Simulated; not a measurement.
Run report: Sg²⁺, atomic calculation

Sg²⁺ (Z = 106, 104 electrons) in the configuration [Rn] 5f14 6d2 7s1 7p1 (high spin). Computed at this level: scalar-relativistic Kohn-Sham, PBE, spin-polarised, spherical densities, finite nucleus (the in-house radial solver).

### Results in brief

- outcome: converged
- total energy: −40453.2606 hartree
- kinetic energy: 51248.1871 hartree
- electron–nucleus energy: −105678.6008 hartree
- Hartree energy: 14590.6749 hartree
- exchange–correlation energy: −613.521826 hartree
- radius at density 0.001 e/bohr³: 4.47 bohr
- SCF iterations: 15
- hardware: 1 CPU thread, shared host

### The input
```
Z 106
configuration [Rn] 5f14 6d2 7s1 7p1
relativity scalar-relativistic
functional pbe,pbe
spin polarised
nucleus finite rms 5.9666 fm
c 137.035999084
```

Energies in input and log are in hartree, lengths in bohr (the nuclear radius in fm).

### Log
```
1s      1   1.0000       -6090.19258641
2s      1   1.0000       -1207.83081761
2p      1   3.0000        -941.67999209
3s      1   1.0000        -318.99197782
3p      1   3.0000        -247.32121363
3d      1   5.0000        -198.51173449
4s      1   1.0000         -88.57563325
4p      1   3.0000         -65.31943570
4d      1   5.0000         -46.71767314
4f      1   7.0000         -28.65677582
5s      1   1.0000         -22.07783792
5p      1   3.0000         -14.48057104
5d      1   5.0000          -7.91173067
5f      1   7.0000          -1.90345911
6s      1   1.0000          -4.14351397
6p      1   3.0000          -2.29201761
6d      1   2.0000          -0.87216627
7s      1   1.0000          -0.90788199
7p      1   1.0000          -0.56142489
1s      2   1.0000       -6090.19173108
2s      2   1.0000       -1207.82845714
2p      2   3.0000        -941.67777892
3s      2   1.0000        -318.99105382
3p      2   3.0000        -247.32028038
3d      2   5.0000        -198.51015102
4s      2   1.0000         -88.57352946
4p      2   3.0000         -65.31739413
4d      2   5.0000         -46.71529608
4f      2   7.0000         -28.65456938
5s      2   1.0000         -22.07314877
5p      2   3.0000         -14.47647980
5d      2   5.0000          -7.90719555
5f      2   7.0000          -1.89051386
6s      2   1.0000          -4.11925934
6p      2   3.0000          -2.24408929
6d      2   0.0000          -0.78938506
7s      2   0.0000          -0.81092743
7p      2   0.0000          -0.46284532
Etot -40453.26056282436
Ekin 51248.18711803158
Encl -105678.60079694675
Eh 14590.674942116588
Exc -613.5218260257852
err 1.681700661128818e-08
it 15
```

### Orbitals

```csv
orbital,occupation,energy (eV),⟨r⟩ (bohr),outer maximum (bohr)
1s up,1,−165722.6,0.01087,0.00608
1s down,1,−165722.6,0.01087,0.00608
2s up,1,−32866.8,0.04558,0.0381
2s down,1,−32866.7,0.04558,0.0381
2p up,3,−25624.4,0.04466,0.0343
2p down,3,−25624.4,0.04466,0.0343
3s up,1,−8680.2,0.1184,0.109
3s down,1,−8680.2,0.1184,0.109
3p up,3,−6730.0,0.1263,0.116
3p down,3,−6729.9,0.1263,0.116
3d up,5,−5401.8,0.1159,0.0958
3d down,5,−5401.7,0.1159,0.0958
4s up,1,−2410.3,0.2530,0.242
4s down,1,−2410.2,0.2530,0.242
4p up,3,−1777.4,0.2796,0.267
4p down,3,−1777.4,0.2796,0.267
4d up,5,−1271.3,0.2886,0.269
4d down,5,−1271.2,0.2886,0.269
4f up,7,−779.791,0.2762,0.228
4f down,7,−779.731,0.2762,0.228
5s up,1,−600.769,0.5059,0.488
5s down,1,−600.641,0.5059,0.488
5p up,3,−394.036,0.5794,0.552
5p down,3,−393.925,0.5794,0.552
5d up,5,−215.289,0.6617,0.610
5d down,5,−215.166,0.6615,0.610
6s up,1,−112.751,1.080,0.998
6s down,1,−112.091,1.076,0.997
6p up,3,−62.369,1.359,1.22
6p down,3,−61.065,1.347,1.21
5f up,7,−51.796,0.8615,0.703
5f down,7,−51.444,0.8561,0.703
7s up,1,−24.705,2.584,2.34
6d up,2,−23.733,1.999,1.66
7s down,0,−22.066,2.569,2.34
6d down,0,−21.480,1.966,1.63
7p up,1,−15.277,3.394,3.07
```

### Slater integrals of the outer shells (hartree)

| integral | value |
| --- | --- |
| F0(7p,7p) | 0.2651 |
| F2(7p,7p) | 0.1469 |
| F0(7p,6d) | 0.3127 |
| F2(7p,6d) | 0.1245 |
| G1(7p,6d) | 0.0689 |
| G3(7p,6d) | 0.0544 |
| F0(7p,7s) | 0.2954 |
| G1(7p,7s) | 0.1605 |

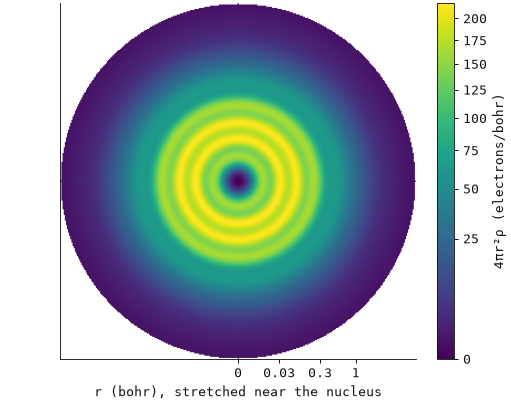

Figure 1. The radial density 4πr²ρ as a disc about the nucleus, with the radius drawn as r to the power 0.3. There are 5 maxima, at r = 0.00618, 0.0340, 0.0977, 0.232 and 0.537 bohr, parted by minima at 0.0135, 0.0605, 0.168 and 0.458 bohr, inside which lie 1.8, 10.6, 30.3 and 63.1 electrons. The outermost maximum rises little above the minimum before it. The configuration has 7 principal shells, so not every shell has a maximum of its own.

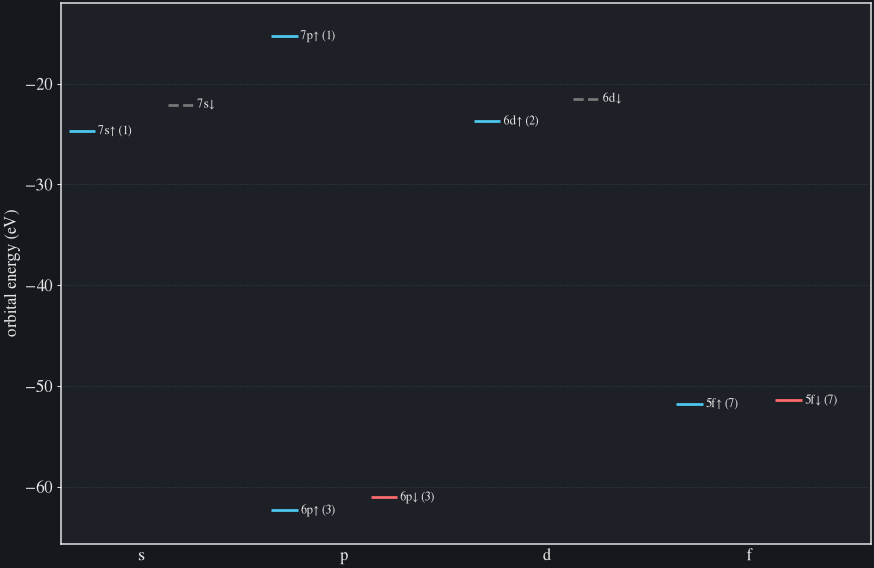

Figure 2. The outer levels are drawn by angular momentum (occupations in brackets, up spins at the left of each column and down spins at the right, empty levels dashed). The highest occupied level is 7p up at −15.3 eV. The highest 3 occupied levels, from the top down, are 7p up (−15.3 eV), 6d up (−23.7 eV), 7s up (−24.7 eV). The lowest empty level drawn is 7s down at −22.1 eV. The largest exchange splitting (down less up) among the shells drawn in both spins is that of 7s, 2.64 eV. The order isn't aufbau: the empty 7s down and 6d down levels lie under the highest occupied one.

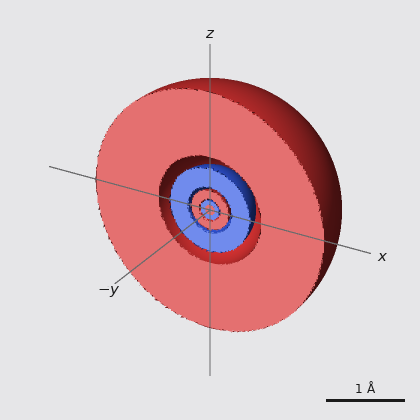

Figure 3. The 7s orbital of down spin. The radial function comes from the spherical calculation and is multiplied by a real spherical harmonic; the overall sign is chosen so that the largest lobe of P(r) is positive; at the scalar-relativistic level it is the large component. The surface of constant |ψ| that holds about 80 % of the electron is drawn, red where ψ is positive and blue where it is negative, with the half in front of the xz plane cut away and the cut face painted. It has no angular node and 6 radial nodes, at r = 0.0116, 0.0496, 0.129, 0.278, 0.572 and 1.27 bohr. The outermost maximum of P² lies at 2.34 bohr, ⟨r⟩ = 2.57 bohr, 90 % of the charge lies within 3.64 bohr, and the eigenvalue is −22.1 eV (the orbital is empty).

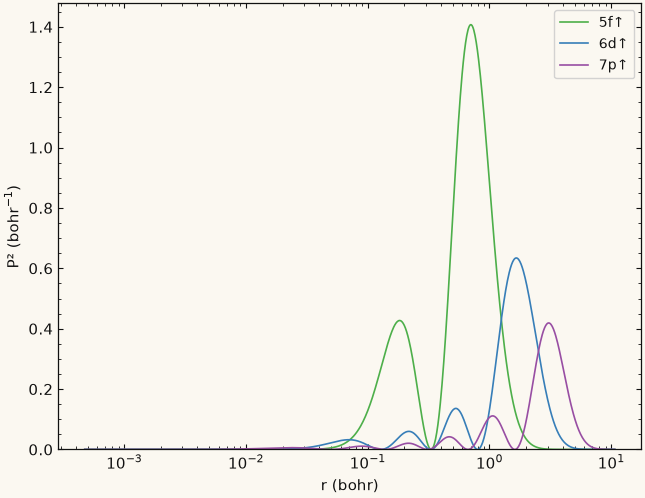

Figure 4. The radial probability densities P² of 6d up, 7p up and 5f up. 5f up: outer maximum at 0.703 bohr, ⟨r⟩ = 0.862 bohr, 1 node, eigenvalue −51.8 eV; 6d up: outer maximum at 1.66 bohr, ⟨r⟩ = 2.00 bohr, 3 nodes, eigenvalue −23.7 eV; 7p up: outer maximum at 3.07 bohr, ⟨r⟩ = 3.39 bohr, 5 nodes, eigenvalue −15.3 eV.

Timing: the run behind this needed 0.35 s on one thread (processor not recorded).
